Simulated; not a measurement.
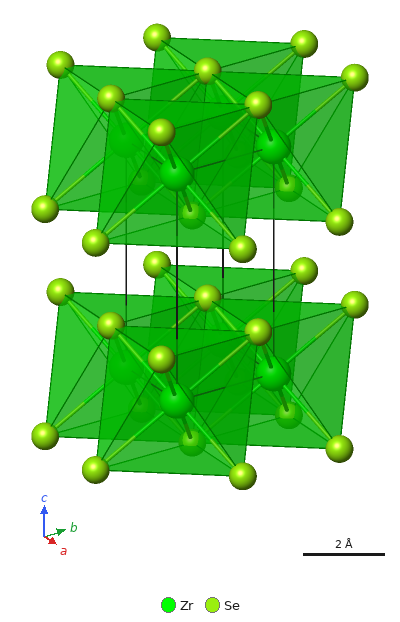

The input geometry (polyhedral view of the cell of the calculation, seen slightly off an axis; polyhedra are completed across the faces of the cell).

ZrSe₂: single-point calculation

- system: ZrSe₂ (3 atoms in the cell)
- method: DFT, r2SCAN, PAW with the program's default frozen-core files, scalar-relativistic; levels at fixed fractional wave vectors of a strained or displaced cell, no spin polarisation

The structure derives from an entry of the Crystallography Open Database. It belongs to a series of runs on one base structure; here: under 7 GPa.

Input:
```yaml
crystal:
  lattice:
    - [3.69596679164, 0.0, 0.0]
    - [-1.84798339582, 3.2008011331, 0.0]
    - [0.0, 0.0, 5.78136333334]
  atoms:
    - { symbol: Zr, position: [0.0, 0.0, 0.0] }
    - { symbol: Se, position: [0.333333333333, 0.666666666667, 0.272727266836] }
    - { symbol: Se, position: [0.666666666667, 0.333333333333, 0.727272733164] }
kpoints:
  mp_grid: { grid: [6, 6, 4] }
scf:
  occupations: { method: fixed }
  convergence: { dr2_threshold: 1.0e-10 }
hamiltonian:
  xc: r2scan
  pseudopotentials: { kind: paw }
output:
  forces: true
  stress: true
  eigenstates:
    kpoints:
      - [0.0, 0.0, 0.0]
      - [0.5, -0.5, 0.5]
      - [0.0, 0.5, 0.5]
      - [0.5, 0.0, -0.5]
      - [0.0, 0.0, 0.5]
      - [-0.5, 0.0, 0.0]
      - [-0.5, 0.5, 0.0]
      - [0.0, -0.5, 0.0]
  eigenvalues: true
```

Command:
```bash
dft run input.yaml --threads 1 --pin off --max-ram 3072MiB --backend cpu --events-out ev --progress --plain --runs-dir out
```

Log:
```
Engine: dft, aarch64-unknown-linux-gnu
Pseudopotentials: kind: paw
Pseudopotential: Zr, paw, valence charge 12, recommended cutoff 500 eV (meta_gga), Zr.paw
Pseudopotential: Se, paw, valence charge 16, recommended cutoff 500 eV (meta_gga), Se.paw
Functional definition: r2SCAN
  parameter k0 = 0.174
  parameter k1 = 0.065
  parameter a1 = 4.9479
  exchange = r2scan_x(k0 = k0, k1 = k1, a1 = a1)
  correlation = r2scan_c
Crystal: 3 atoms, lattice volume = 68.394 Å³
Basis set: ecut = 500 eV, 1773 PW (Γ), exchange–correlation on 108×108×180 points (64 copies of the dense FFT grid, shifted against one another)
Bands: 27, of which v1, the nominal top of the filled ones, is band 22 counted from 1 (21 counted from 0)
Symmetry: 12 space group operations
Space group: P-3m1 (ITA 164), of the structure as read, at distance tolerance 4.1e-5 Å
k-points: 24 of 144
Non-local potential: Zr, projectors of the file, l = 0: 3, l = 1: 2, l = 2: 2, l = 3: 2
Non-local potential: Se, projectors of the file, l = 0: 2, l = 1: 2, l = 2: 3, l = 3: 1
PAW form: soft (Blöchl's): semilocal exchange-correlation on the pseudo side does not see the compensation charge
PAW frozen core: Zr, regenerated for the run's functional (the file was generated under x = pbe(κ = 0.804, μ = 0.2195149727645171), c = pbe(β = 0.06672455060314922))
PAW frozen core: Se, regenerated for the run's functional (the file was generated under x = pbe(κ = 0.804, μ = 0.2195149727645171), c = pbe(β = 0.06672455060314922))
PAW one-centre angular grid: Zr, 590 points (default); XC on 160 Gauss nodes
PAW one-centre angular grid: Se, 590 points (default); XC on 160 Gauss nodes
Initial density: superposition of atomic densities (neutral atoms: chi_scale 0, normalization atom), corrected by the library's trained network
Initial wavefunctions: pseudopotential atomic-orbital guess
Functional: x = r2scan, c = r2scan; τ floored in thin density (d = 2e-4 eV/Å³)
SCF iter   1: F=—  HF=-15155.814656 eV  |F-HF|=—  |Δ(HF+E_count)|=         —  Δρ=1.22e-2  dr2=2.88e-1  dr2_τ=2.51e-2  ethr=1.77e-3  ⟨swp⟩=4.2  Hψ=2148  notcnv=0  defer=40
preconditioner: auto → Resta (q_TF=auto, 2.535 Å⁻¹)  ε∞=5.0  [insulator: Δε(μ)=0.210 eV  Ē_g=8.954 eV  n_scr=22 (ndim 8)  ℏωp=18.0 eV  f_vac=0.017  ε∞_Penn≈5.0]
SCF iter   2: F=—  HF=-15155.801339 eV  |F-HF|=—  |Δ(HF+E_count)|=   1.33e-2  Δρ=3.75e-3  dr2=1.06e-2  dr2_τ=5.18e-3  ethr=6.54e-4  ⟨swp⟩=2.2  Hψ=967  notcnv=0  defer=67
SCF iter   3: F=—  HF=-15155.803351 eV  |F-HF|=—  |Δ(HF+E_count)|=   2.01e-3  Δρ=1.91e-3  dr2=1.85e-3  dr2_τ=1.09e-4  ethr=2.42e-5  ⟨swp⟩=2.0  Hψ=1203  notcnv=0  defer=69
SCF iter   4: F=—  HF=-15155.803936 eV  |F-HF|=—  |Δ(HF+E_count)|=   5.85e-4  Δρ=6.32e-4  dr2=1.71e-4  dr2_τ=1.12e-5  ethr=4.20e-6  ⟨swp⟩=2.0  Hψ=864  notcnv=0  defer=69
SCF iter   5: F=—  HF=-15155.804033 eV  |F-HF|=—  |Δ(HF+E_count)|=   9.77e-5  Δρ=1.21e-4  dr2=1.08e-5  dr2_τ=7.64e-7  ethr=3.89e-7  ⟨swp⟩=3.0  Hψ=1162  notcnv=0  defer=45
SCF iter   6: F=—  HF=-15155.804040 eV  |F-HF|=—  |Δ(HF+E_count)|=   6.77e-6  Δρ=2.64e-5  dr2=5.35e-7  dr2_τ=3.82e-8  ethr=2.46e-8  ⟨swp⟩=2.0  Hψ=816  notcnv=0  defer=24
SCF iter   7: F=—  HF=-15155.804041 eV  |F-HF|=—  |Δ(HF+E_count)|=   9.24e-7  Δρ=5.31e-6  dr2=3.79e-8  dr2_τ=1.62e-9  ethr=1.22e-9  ⟨swp⟩=2.0  Hψ=1154  notcnv=0  defer=24
SCF iter   8: F=—  HF=-15155.804041 eV  |F-HF|=—  |Δ(HF+E_count)|=   1.19e-8  Δρ=9.79e-7  dr2=6.60e-10  dr2_τ=1.24e-11  ethr=8.62e-11  ⟨swp⟩=2.0  Hψ=770  notcnv=0  defer=24
SCF iter   9: F=-15155.804041 eV  HF=-15155.804041 eV  |F-HF|=7.28e-12  |Δ(HF+E_count)|=  6.00e-10  Δρ=1.68e-7  dr2=3.32e-11  dr2_τ=8.64e-13  ethr=1.00e-12  ⟨swp⟩=10.2  Hψ=2978  notcnv=0
SCF 1 converged in 9 iterations: F = -15155.804041 eV  dr2 = 3.32e-11
  greatest PAW one-centre occupation: 1.000 electrons in one spin orbital (limit 2), on the Se atom at site 2 (counted from 0), in its partial waves of l = 2
NSCF: frozen V_eff on 8 k-points
SCF converged after 9 iterations
Free energy (F): -15155.804041 eV
Harris-Foulkes:  -15155.804041 eV  (|F-HF|=7.28e-12)
Internal energy: -15155.804041 eV  (E = F + TS)
E sigma→0 (E₀):  -15155.804041 eV
Fermi energy:    10.844171 eV
--- Per-component energies (eV) ---
  E_band       = -854.272841
  E_kinetic    = 574.331745
  E_local      = -5362.701420  (includes V_loc(G=0)·N_el)
  E_nonlocal   = -1114.151334
  E_hartree    = 2558.116060
  E_xc         = -355.499621
  E_vxc        = -426.307437  (∫ρ·V_xc dr)
  E_paw        = -6819.272516  (= ΣΔE_a)
  E_vpaw       = 335.792365  (= ΣTr[D̂ρ^β])
  E_aug_tail   = -0.000407  (compensation charges beyond the density's cutoff)
  E_vtau       = 22.531627  (kinetic-family band-sum trace: ∫τ·v_τ [+ j·A + Jᵃ·Aᵃ] dr)
  E_ewald      = -4632.932266
  E_core_change = -3.694282  (= ΣΔE_core)
  E_smearing   = -0.000000  (= −TS)
  E_closure    = -0.000000  (closes the sum)
  Σ components = -15155.804041   (vs F -15155.804041, Δ=0.00e0)
--- Forces (eV/Å), atoms counted from 1 ---
  atom   1  Zr     0.00000000     0.00000000     0.00000000
  atom   2  Se     0.00000000     0.00000000    -0.00018738
  atom   3  Se     0.00000000    -0.00000000     0.00018738
  max |Σ_I F_I| component: 4.63e-18 eV/Å
--- Stress (GPa, compression-positive) ---
        6.990505       0.000000      -0.000000
       -0.000000       6.990505      -0.000000
       -0.000000      -0.000000       7.007857
  P = ⅓ Tr σ = 6.9963 GPa (69.963 kbar)
--- Band table (eV; the first three rows and the last of 24) ---
  k-point 0: bands = ["-40.6220", "-37.3426", "-37.3426", "-37.3410", "-37.3410", "-37.3385", "-37.3383", "-37.3261", "-37.3261", "-37.3258", "-37.3258", "-18.0084", "-17.8581", "-17.8581", "-3.7996", "-1.9991", "4.9807", "7.5272", "7.5272", "10.4632", "10.4632", "10.8442", "11.7903", "11.7903", "12.1608", "14.8053", "14.8053"]
  k-point 1: bands = ["-40.6220", "-37.3427", "-37.3427", "-37.3410", "-37.3410", "-37.3385", "-37.3383", "-37.3261", "-37.3261", "-37.3257", "-37.3257", "-18.0090", "-17.8581", "-17.8581", "-3.5942", "-2.3361", "5.6339", "7.5872", "7.5872", "9.4309", "10.2519", "10.2519", "11.7592", "11.7592", "12.6141", "15.2028", "15.2028"]
  k-point 2: bands = ["-40.6220", "-37.3427", "-37.3427", "-37.3410", "-37.3410", "-37.3385", "-37.3383", "-37.3261", "-37.3261", "-37.3257", "-37.3257", "-18.0097", "-17.8580", "-17.8580", "-3.1319", "-2.9193", "6.9110", "7.6532", "7.6532", "7.7503", "10.0528", "10.0528", "11.7257", "11.7257", "12.7541", "15.6369", "15.6369"]
  k-point 23: bands = ["-40.6039", "-37.3429", "-37.3422", "-37.3422", "-37.3376", "-37.3376", "-37.3376", "-37.3255", "-37.3253", "-37.3253", "-37.3247", "-18.0332", "-18.0332", "-17.9340", "-2.2351", "-2.2351", "6.1702", "6.1702", "6.9865", "7.4137", "8.2747", "8.2747", "12.7190", "12.8675", "12.8675", "16.1134", "16.1134"]
```

Key numbers:

```csv
quantity,value
outcome,converged
space group (tolerance 0.01 Å),P-3m1 (164)
electrons treated,44
free energy,−15155.8040 eV
Fermi energy,10.844 eV
pressure,7.00 GPa
largest force (length of the vector),under 0.001 eV/Å
hardware,"1 thread of Arm Neoverse V1, 24 GiB of memory available, shared host"
wall time,8.8 s
peak memory,0.48 GiB
```

The program warns: filled and empty bands overlap. The cell is under a pressure of 7.0 GPa at this level, so it is not at its equilibrium volume.
